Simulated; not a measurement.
# Mn3Sn: single-point calculation

- system: Mn3Sn (P6₃/mmc, 8 atoms in the cell)
- method: DFT PBEsol, scalar-relativistic, plane waves, PAW, spin-polarised

The structure derives from an entry of the Crystallography Open Database. Figures and captions count atoms from 1; the log counts them from 0 in places.

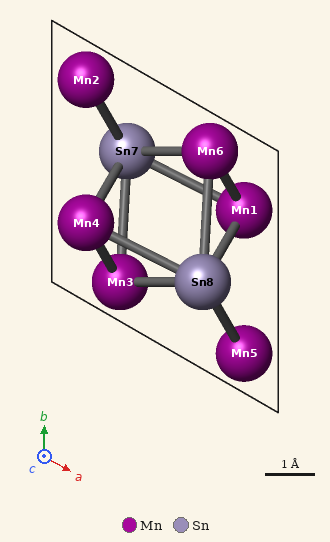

The structure as given in the input (ball-and-stick view of the cell of the calculation, along the c axis; atoms are numbered from 1 in the order of the input).

The input
```yaml
crystal:
  lattice:
    - [5.3661431301, 0.0, 0.0]
    - [-2.683071565, 4.647216271, 0.0]
    - [0.0, 0.0, 4.2467177408]
  atoms:
    - { symbol: Mn, position: [0.8491909728, 0.6983819456, 0.25], spin: 1.76 }
    - { symbol: Mn, position: [0.1508090272, 0.8491909728, 0.75], spin: 1.76 }
    - { symbol: Mn, position: [0.3016180544, 0.1508090272, 0.25], spin: 1.76 }
    - { symbol: Mn, position: [0.1508090272, 0.3016180544, 0.75], spin: 1.76 }
    - { symbol: Mn, position: [0.8491909728, 0.1508090272, 0.25], spin: 1.76 }
    - { symbol: Mn, position: [0.6983819456, 0.8491909728, 0.75], spin: 1.76 }
    - { symbol: Sn, position: [0.3333333333, 0.6666666667, 0.25] }
    - { symbol: Sn, position: [0.6666666667, 0.3333333333, 0.75] }
basis:
  ecutwfc: 420
kpoints:
  mp_grid: { grid: [12, 12, 10] }
hamiltonian:
  xc: pbesol
scf:
  occupations: { method: gaussian, width: 0.15 }
output:
  forces: true
  stress: true
  eigenvalues: true
  populations: true
magnetization:
  spin_polarized: true
```

Launched with:
```bash
dft run input.yaml --threads 2 --pin off --max-ram 5120MiB --backend cpu --events-out ev --progress --plain --runs-dir out
```

Output
```
Engine: dft, x86_64-unknown-linux-gnu
Pseudopotentials: kind: paw
Pseudopotential: Mn, paw, valence charge 15, recommended cutoff 420 eV (normal), Mn.paw
Pseudopotential: Sn, paw, valence charge 14, recommended cutoff 420 eV (normal), Sn.paw
Functional definition: PBEsol
  exchange = pbesol_x
  correlation = pbesol_c
Crystal: 8 atoms, lattice volume = 105.903 Å³
Basis set: ecut = 420 eV, 2061 PW (Γ), exchange–correlation on 72×72×60 points (8 copies of the dense FFT grid, shifted against one another)
Bands: 78, of which v1, the nominal top of the filled ones, is band 59 counted from 1 (58 counted from 0)
Symmetry: 24 space group operations
Space group: P63/mmc (ITA 194), of the structure as read, at distance tolerance 4.7e-5 Å
Magnetic group: BNS 194.263 (UNI 1493), of the structure as read, at distance tolerance 4.7e-5 Å
k-points: 114 of 1440
Non-local potential: Mn, projectors of the file, l = 0: 3, l = 1: 2, l = 2: 3, l = 3: 1
Non-local potential: Sn, projectors of the file, l = 0: 2, l = 1: 2, l = 2: 2, l = 3: 2
PAW form: soft (Blöchl's): semilocal exchange-correlation on the pseudo side does not see the compensation charge
PAW frozen core: Mn, regenerated for the run's functional, and the local potential with it (the file was generated under x = pbe(κ = 0.804, μ = 0.2195149727645171), c = pbe(β = 0.06672455060314922))
PAW frozen core: Sn, regenerated for the run's functional, and the local potential with it (the file was generated under x = pbe(κ = 0.804, μ = 0.2195149727645171), c = pbe(β = 0.06672455060314922))
PAW one-centre angular grid: Mn, 590 points (default); XC on 64 Gauss nodes
PAW one-centre angular grid: Sn, 590 points (default); XC on 64 Gauss nodes
Initial density: superposition of atomic densities (chi_scale 0.1, normalization cell)
Starting moments: Σ|m| = 10.56 μB on 6 of 8 sites
Initial wavefunctions: pseudopotential atomic-orbital guess
Functional: x = pbesol(κ = 0.804, μ = 0.12345679012345678), c = pbesol(β = 0.046)
SCF iter   1: F=—  HF=-35109.840000 eV  |F-HF|=—  |Δ(HF+E_count)|=         —  Δρ=6.85e-2 (↑6.85e-2 ↓4.20e-2)  dr2=9.21e0  dr2_m=9.22e-1  M=8.238 μB ∫|m|=8.431 μB  β_m=0.30  ethr=3.10e-3  ⟨swp⟩=5.5  Hψ=58898  notcnv=0  defer=55
Mixer restart at iter 1: flushing history
preconditioner: auto → Kerker (q_TF=auto, 2.778 Å⁻¹)  [metal: Δε(μ)=0.001 eV  Ē_g=10.919 eV  σ=0.150 eV  W_gap=0.01  n_scr=44 (ndim 8)  ℏωp=30.2 eV  f_vac=0.000  D(μ)=13.49/eV (n_scr^D=192)]
spin=Collinear: Kerker preconditioning applied to the charge; magnetization (m = ρ↑ − ρ↓) channel mixes plain (no charge-response kernel on spin).
SCF iter   2: F=—  HF=-35107.085446 eV  |F-HF|=—  |Δ(HF+E_count)|=    2.75e0  Δρ=2.87e-2 (↑2.15e-2 ↓2.87e-2)  dr2=3.84e0  dr2_m=2.63e-1  M=9.325 μB ∫|m|=9.587 μB  β_m=0.37  ethr=3.10e-3  ⟨swp⟩=2.3  Hψ=27647  notcnv=0  defer=1716
SCF iter   3: F=—  HF=-35109.126977 eV  |F-HF|=—  |Δ(HF+E_count)|=    2.04e0  Δρ=2.36e-2 (↑2.36e-2 ↓1.83e-2)  dr2=2.85e0  dr2_m=2.30e-1  M=9.867 μB ∫|m|=10.195 μB  β_m=0.69  ethr=3.10e-3  ⟨swp⟩=2.0  Hψ=20070  notcnv=0  defer=1716
SCF iter   4: F=—  HF=-35110.946961 eV  |F-HF|=—  |Δ(HF+E_count)|=    1.82e0  Δρ=1.55e-2 (↑1.55e-2 ↓8.56e-3)  dr2=1.02e0  dr2_m=5.43e-2  M=9.978 μB ∫|m|=10.385 μB  β_m=0.67  ethr=2.41e-3  ⟨swp⟩=2.1  Hψ=23345  notcnv=0  defer=1705
SCF iter   5: F=—  HF=-35111.106627 eV  |F-HF|=—  |Δ(HF+E_count)|=   1.60e-1  Δρ=8.78e-3 (↑8.78e-3 ↓2.87e-3)  dr2=8.47e-2  dr2_m=1.58e-2  M=9.687 μB ∫|m|=10.130 μB  β_m=0.83  ethr=8.65e-4  ⟨swp⟩=2.3  Hψ=26599  notcnv=0  defer=1694
SCF iter   6: F=—  HF=-35111.081778 eV  |F-HF|=—  |Δ(HF+E_count)|=         —  Δρ=5.17e-3 (↑5.17e-3 ↓1.22e-3)  dr2=2.53e-2  dr2_m=5.26e-3  M=9.724 μB ∫|m|=10.170 μB  β_m=0.83  ethr=7.18e-5  ⟨swp⟩=1.4  Hψ=20869  notcnv=0  defer=1675
Mixer restart at iter 6: flushing history
SCF iter   7: F=—  HF=-35111.081827 eV  |F-HF|=—  |Δ(HF+E_count)|=   4.95e-5  Δρ=3.17e-3 (↑3.17e-3 ↓8.69e-4)  dr2=8.90e-3  dr2_m=1.67e-3  M=9.816 μB ∫|m|=10.265 μB  β_m=0.68  ethr=2.14e-5  ⟨swp⟩=2.0  Hψ=32484  notcnv=0  defer=1714
SCF iter   8: F=—  HF=-35111.076741 eV  |F-HF|=—  |Δ(HF+E_count)|=   5.09e-3  Δρ=2.51e-4 (↑2.51e-4 ↓2.09e-4)  dr2=1.08e-4  dr2_m=4.68e-6  M=9.775 μB ∫|m|=10.222 μB  β_m=0.78  ethr=7.54e-6  ⟨swp⟩=2.0  Hψ=30583  notcnv=0  defer=1712
SCF iter   9: F=—  HF=-35111.076746 eV  |F-HF|=—  |Δ(HF+E_count)|=   5.57e-6  Δρ=1.96e-4 (↑1.96e-4 ↓1.01e-4)  dr2=4.67e-5  dr2_m=4.16e-6  M=9.776 μB ∫|m|=10.223 μB  β_m=0.86  ethr=9.13e-8  ⟨swp⟩=2.1  Hψ=28498  notcnv=0  defer=1712
SCF iter  10: F=—  HF=-35111.076737 eV  |F-HF|=—  |Δ(HF+E_count)|=   9.85e-6  Δρ=8.30e-5 (↑8.30e-5 ↓3.46e-5)  dr2=9.03e-6  dr2_m=7.87e-7  M=9.775 μB ∫|m|=10.222 μB  β_m=0.92  ethr=3.96e-8  ⟨swp⟩=2.0  Hψ=25719  notcnv=0  defer=1712
SCF iter  11: F=—  HF=-35111.076734 eV  |F-HF|=—  |Δ(HF+E_count)|=   2.86e-6  Δρ=1.15e-5 (↑1.15e-5 ↓5.72e-6)  dr2=2.61e-7  dr2_m=1.71e-8  M=9.774 μB ∫|m|=10.221 μB  β_m=0.96  ethr=7.65e-9  ⟨swp⟩=2.2  Hψ=24128  notcnv=0  defer=1712
SCF iter  12: F=—  HF=-35111.076734 eV  |F-HF|=—  |Δ(HF+E_count)|=   5.45e-8  Δρ=1.85e-6 (↑1.85e-6 ↓1.48e-6)  dr2=1.03e-8  dr2_m=7.38e-11  M=9.774 μB ∫|m|=10.221 μB  β_m=0.98  ethr=2.21e-10  ⟨swp⟩=2.2  Hψ=27094  notcnv=0  defer=1712
SCF iter  13: F=-35111.076734 eV  HF=-35111.076734 eV  |F-HF|=1.31e-10  |Δ(HF+E_count)|=   2.35e-9  Δρ=3.26e-7 (↑1.74e-7 ↓3.26e-7)  dr2=2.26e-10  dr2_m=1.34e-11  M=9.774 μB ∫|m|=10.221 μB  ethr=8.75e-12  ⟨swp⟩=8.4  Hψ=70737  notcnv=0
SCF 1 converged in 13 iterations: F = -35111.076734 eV  dr2 = 2.26e-10
  greatest PAW one-centre occupation: 1.000 electrons in one spin orbital (limit 2), on the Mn atom at site 5 (counted from 0), in its partial waves of l = 1
```

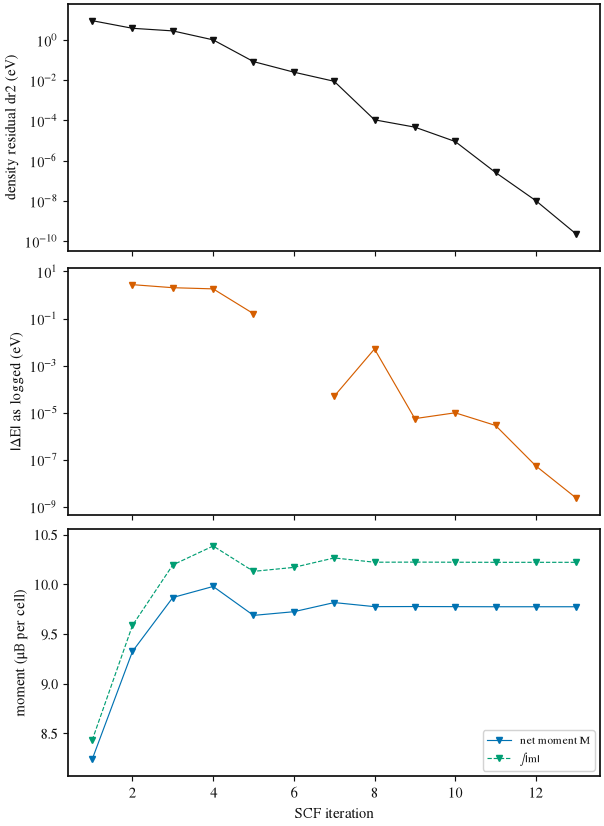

Convergence of the self-consistent field: density residual dr2, size of the energy change and magnetic moment against the SCF iteration. The residual falls at every step. The net moment goes from 8.2 to 9.8 μB per cell.

```
WARN: an SCF from antiferromagnetic starting moments (-1.76, 1.76, -1.76, 1.76, -1.76, 1.76, 0.00, 0.00 Bohr magnetons, atom by atom) was not made, by what the run has read of turns of its moments that order reads lower: the deck asks for what bars it, or types moments that do (magnetization.spin_polarized, in the input reference, names some of the keys), or the run goes by scf.lower_state_search: light, the default, which as a rule tries one only behind a close that has lost an order of both signs, or on which an open d or half-filled 4f shell of a PAW file has lost a moment that was set nearer to Hund's than to what is left; or, under a Hubbard U, one that names an f shell that the input leaves bare beside given moments, or a larger moment for a shell of low spin that is given one. standard, with a start from the atoms, tries one behind each close (in a relaxation, ahead of its steps or at their end). To set out from that order, type those moments (crystal.atoms[].spin; where shells were raised to Hund's moment, beside crystal.symmetry.detect: false) under scf.lower_state_search: light. The bands of the close that named these starting moments, or of the one ahead of a search that led to it (under cold or Methfessel-Paxton smearing those of the Gaussian ahead of it) read a cost of -137.07 meV for the turn to them, carried on from a small turn (-137.07 by the pairs of d shells alone)
SCF converged after 13 iterations
Magnetization: 9.7737 μB (63.8868 up, 54.1132 down)
Absolute magnetization: 10.2240 μB (∫|ρ↑−ρ↓|, with the PAW one-centre terms)
Spin contamination: 0.1257 ħ² per cell (⟨S²⟩ above its minimum at these occupations)
Per-site moments (μB) at R_I (Å): [(1.5825962782320189, 1.0014627462660295), (1.5825962782320189, 1.0014627462660293), (1.5825962782320198, 1.0014627462660295), (1.582596278232019, 1.0014627462660293), (1.5825962782320198, 1.0014627462660295), (1.5825962782320198, 1.0014627462660295), (-0.055526928334537755, 1.1084356399497866), (-0.055526928334538206, 1.1084356399497866)]
Free energy (F): -35111.076734 eV
Harris-Foulkes:  -35111.076734 eV  (|F-HF|=1.31e-10)
Internal energy: -35110.992214 eV  (E = F + TS)
E sigma→0 (E₀):  -35111.034474 eV
Entropy (-TS):   -0.084520 eV (-10.565 meV/atom)
Fermi energy:    18.051247 eV
--- Per-component energies (eV) ---
  E_band       = -1068.192014
  E_kinetic    = 2235.349249
  E_local      = -11735.877100  (includes V_loc(G=0)·N_el)
  E_nonlocal   = 1396.029610
  E_hartree    = 5311.768863
  E_xc         = -1445.786143
  E_vxc        = -1078.650176  (∫ρ·V_xc dr)
  E_paw        = -15759.540443  (= ΣΔE_a)
  E_vpaw       = -2508.582625  (= ΣTr[D̂ρ^β])
  E_aug_tail   = -0.000057  (compensation charges beyond the density's cutoff)
  E_ewald      = -15114.523774
  E_core_change = 1.587581  (= ΣΔE_core)
  E_smearing   = -0.084520  (= −TS)
  E_closure    = -0.000000  (closes the sum)
  Σ components = -35111.076734   (vs F -35111.076734, Δ=0.00e0)
--- Forces (eV/Å), atoms counted from 1 ---
  atom   1  Mn     0.00000000     0.01550253     0.00000000
  atom   2  Mn    -0.01342559     0.00775127     0.00000000
  atom   3  Mn    -0.01342559    -0.00775127     0.00000000
  atom   4  Mn    -0.00000000    -0.01550253     0.00000000
  atom   5  Mn     0.01342559    -0.00775127     0.00000000
  atom   6  Mn     0.01342559     0.00775127     0.00000000
  atom   7  Sn    -0.00000000     0.00000000     0.00000000
  atom   8  Sn     0.00000000    -0.00000000     0.00000000
  max |Σ_I F_I| component: 6.07e-18 eV/Å
--- Stress (GPa, compression-positive) ---
       -0.112913       0.000000       0.000000
        0.000000      -0.112913       0.000000
        0.000000       0.000000      -0.215951
  P = ⅓ Tr σ = -0.1473 GPa (-1.473 kbar)
--- Band table (eV; the first three rows and the last of 228) ---
  k-point 0 ↑: bands = ["-61.3680", "-61.2954", "-61.2954", "-61.2917", "-61.2580", "-61.2580", "-30.4227", "-30.3896", "-30.3510", "-30.3510", "-30.3324", "-30.3147", "-30.3147", "-30.2380", "-30.2380", "-30.2212", "-30.0986", "-30.0344", "-30.0344", "-30.0279", "-30.0279", "-30.0186", "-30.0186", "-29.9712", "-2.9409", "-2.9409", "-2.9401", "-2.9274", "-2.9274", "-2.9258", "-2.9258", "-2.9055", "-2.8676", "-2.8676", "7.0076", "10.3310", "13.6230", "13.9314", "13.9314", "14.1530", "14.1530", "14.1536", "14.6623", "14.9643", "14.9643", "15.5294", "15.5294", "15.7807", "15.9178", "16.0766", "16.3930", "16.5261", "16.5261", "16.6445", "16.6445", "17.3866", "17.3866", "17.5791", "17.5791", "17.6520", "17.6520", "17.8529", "17.8529", "18.2051", "18.6236", "18.7785", "19.0323", "19.1809", "19.5666", "19.5666", "19.8824", "19.8824", "21.5322", "22.8421", "24.8179", "24.8179", "25.6118", "26.1100"]
  k-point 1 ↑: bands = ["-61.3661", "-61.2944", "-61.2944", "-61.2936", "-61.2589", "-61.2589", "-30.4218", "-30.3905", "-30.3614", "-30.3614", "-30.3236", "-30.3207", "-30.3207", "-30.2214", "-30.2214", "-30.2182", "-30.1016", "-30.0361", "-30.0361", "-30.0259", "-30.0259", "-30.0190", "-30.0190", "-29.9803", "-2.9417", "-2.9417", "-2.9375", "-2.9374", "-2.9374", "-2.9151", "-2.9151", "-2.9045", "-2.8682", "-2.8682", "7.0910", "10.2839", "13.7002", "13.9510", "13.9510", "14.0018", "14.2095", "14.2095", "14.4651", "14.9978", "14.9978", "15.5159", "15.5159", "15.6049", "16.0170", "16.2944", "16.4460", "16.5806", "16.5806", "16.5930", "16.5930", "17.3644", "17.3644", "17.4460", "17.4460", "17.7376", "17.7376", "17.8491", "17.8491", "18.1155", "18.6167", "18.7824", "19.0265", "19.0903", "19.5207", "19.5207", "19.8861", "19.8861", "21.9124", "22.3542", "24.5390", "24.5390", "25.6469", "25.6469"]
  k-point 2 ↑: bands = ["-61.3607", "-61.2990", "-61.2918", "-61.2918", "-61.2615", "-61.2615", "-30.4193", "-30.3929", "-30.3799", "-30.3799", "-30.3365", "-30.3365", "-30.2983", "-30.2096", "-30.1852", "-30.1852", "-30.1104", "-30.0386", "-30.0386", "-30.0238", "-30.0238", "-30.0202", "-30.0202", "-30.0065", "-2.9463", "-2.9463", "-2.9442", "-2.9442", "-2.9304", "-2.9042", "-2.9042", "-2.9022", "-2.8699", "-2.8699", "7.3372", "10.1322", "13.6602", "13.7167", "14.0133", "14.0133", "14.1928", "14.3600", "14.3600", "15.0957", "15.0957", "15.4810", "15.4810", "15.5277", "15.9463", "16.4510", "16.4510", "16.6026", "16.6776", "16.6776", "16.8493", "17.3037", "17.3037", "17.3225", "17.3225", "17.7656", "17.7656", "17.8356", "17.8662", "17.8662", "18.5814", "18.7631", "18.8697", "19.0095", "19.4012", "19.4012", "19.8580", "19.8580", "21.6066", "22.6621", "24.0098", "24.0098", "24.8490", "24.8490"]
  k-point 113 ↓: bands = ["-59.5528", "-59.5528", "-59.5062", "-59.5062", "-59.5014", "-59.5014", "-28.6513", "-28.6513", "-28.6463", "-28.6463", "-28.6438", "-28.6438", "-28.4382", "-28.4382", "-28.4101", "-28.4101", "-28.3561", "-28.3561", "-28.3546", "-28.3546", "-28.3109", "-28.3109", "-28.2822", "-28.2822", "-2.9470", "-2.9470", "-2.9296", "-2.9296", "-2.9232", "-2.9232", "-2.9062", "-2.9062", "-2.9046", "-2.9046", "9.8511", "9.8511", "12.4671", "12.4671", "13.5887", "13.5887", "15.3046", "15.3046", "16.0312", "16.0312", "16.2724", "16.2724", "16.6515", "16.6515", "16.9729", "16.9729", "17.2346", "17.2346", "17.9602", "17.9602", "17.9658", "17.9658", "19.1353", "19.1353", "19.4933", "19.4933", "19.6158", "19.6158", "19.7422", "19.7422", "19.8137", "19.8137", "20.1669", "20.1669", "20.1922", "20.1922", "22.3790", "22.3790", "23.9328", "23.9328", "24.0801", "24.0801", "27.6849", "27.6849"]
--- Löwdin populations: 8 sites ---
  site symbol       q [e]    m [muB]
     0     Mn     14.6754     1.6975
     1     Mn     14.6754     1.6975
     2     Mn     14.6754     1.6975
     3     Mn     14.6754     1.6975
     4     Mn     14.6754     1.6975
     5     Mn     14.6754     1.6975
     6     Sn     14.5122    -0.1938
     7     Sn     14.5122    -0.1938
  spilling = 0.007826 (of n_electrons = 118.000000)
```

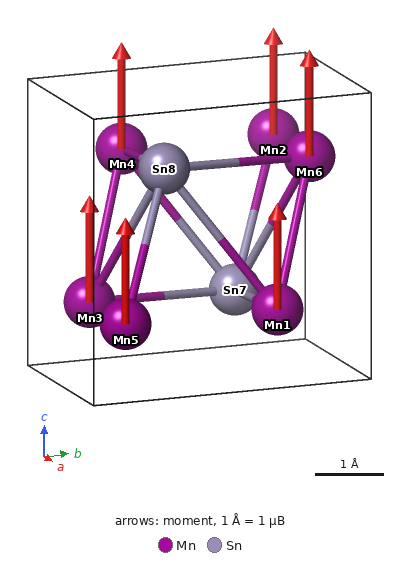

Magnetic moments of the sites as red arrows (ball-and-stick view of the cell of the calculation, seen slightly off an axis; atoms are numbered from 1 in the order of the input); small moments hardly show. The run is collinear, so the axis drawn is arbitrary. Site moments: all 6 Mn atoms (1.58 μB); Sn7, Sn8 (−0.06 μB). They are counted near the atoms and needn't add up to the moment of the cell.

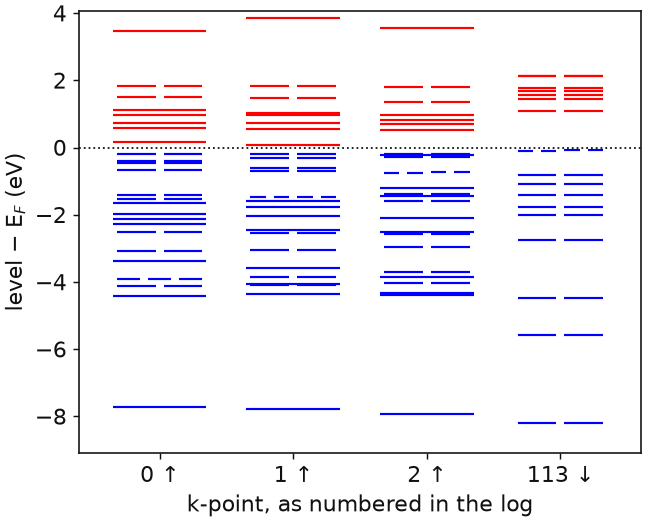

Kohn–Sham levels near the Fermi level (dotted) at the few k-points that the log prints; levels within 0.02 eV of each other stand side by side. The system is metallic on the full mesh.

Results in brief

```tsv
quantity	value
outcome	converged
space group (tolerance 0.01 Å)	P6₃/mmc (194)
electrons treated	118
free energy	−35111.0767 eV
Fermi energy	18.051 eV
gap on the k-point mesh	none (metallic)
net moment of the cell	9.77 μB
integrated absolute moment	10.22 μB
pressure	−0.15 GPa
largest force (length of the vector)	0.016 eV/Å
hardware	2 threads of Intel Xeon @ 2.50GHz (Skylake/Cascade Lake), 189 GiB of memory available, shared host
wall time	4.8 min (CPU time 8.6 min)
peak memory	1.5 GiB
```

Notes

The electronic state found may not be the lowest one. The program warns: another magnetic order may lie lower.
